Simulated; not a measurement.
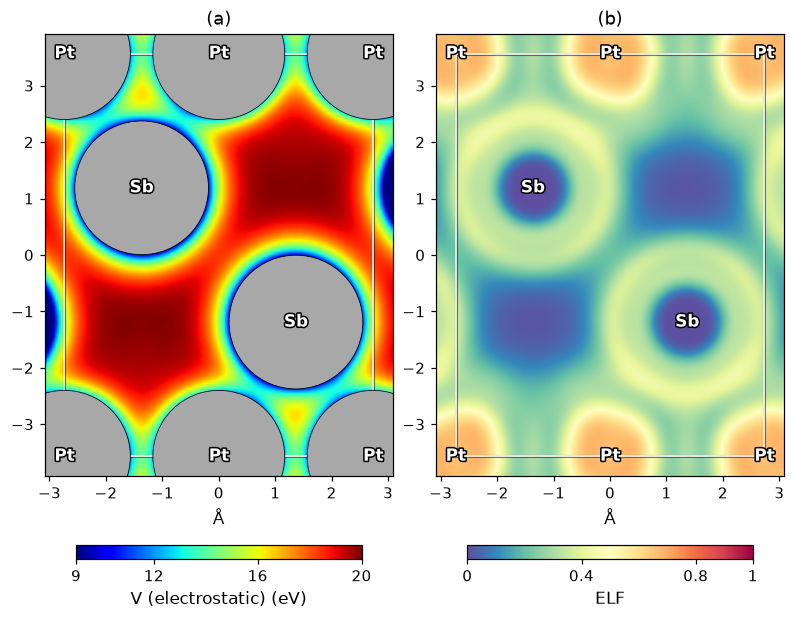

SbPt. (a) electrostatic potential (local pseudopotential plus Hartree) felt by an electron; (b) electron localisation function on the (110) plane of the conventional cell. Grey discs cover the atomic cores in the potential map.

Space group P6₃/mmc; computed pressure about 6 GPa in this cell.

These are results of an electronic-structure code, Kohn-Sham DFT of a periodic cell, HSE06 form with a typed share of exact exchange, built-in PAW, not measurements.

In a PAW calculation such maps are meaningful between the atoms, not at the nuclei.

```
CELL_PARAMETERS angstrom
4.12000 0.00000 0.00000
-2.06000 3.56802 0.00000
0.00000 0.00000 5.47000
ATOMIC_POSITIONS crystal
Pt 0.00000 0.00000 0.50000
Pt 0.00000 0.00000 0.00000
Sb 0.66667 0.33333 0.75000
Sb 0.33333 0.66667 0.25000
```

Q: Read the bonding off the picture.

A: The plane passes through Pt and Sb nuclei. Pt–Pt (2.74 Å): the ELF is about 0.30 at the midpoint (no localised pair shows between them). Sb–Pt (2.74 Å): the ELF is about 0.40 at the midpoint. The features right at Pt lie inside the PAW spheres, where the map follows smoothed inner orbitals and isn't to be read closely. Outside the cores the potential energy rises away from the atoms and is highest about 2.4 Å from the nearest atoms; its zero is arbitrary.

Q: Does the calculation give a band gap?

A: It is gapless in this calculation (a metal or semimetal).

Run time: the run behind this (4 atoms in its input) took 39 s of wall time on 2 threads of Intel Xeon at 2.7 GHz, with a peak memory of 1.1 GiB. Launch command: `dft run input.yaml --threads 2 --pin off --max-ram 5632MiB --backend cpu --events-out ev --progress --plain --runs-dir out`. The host was shared, so the time is rough. The program was a development build.
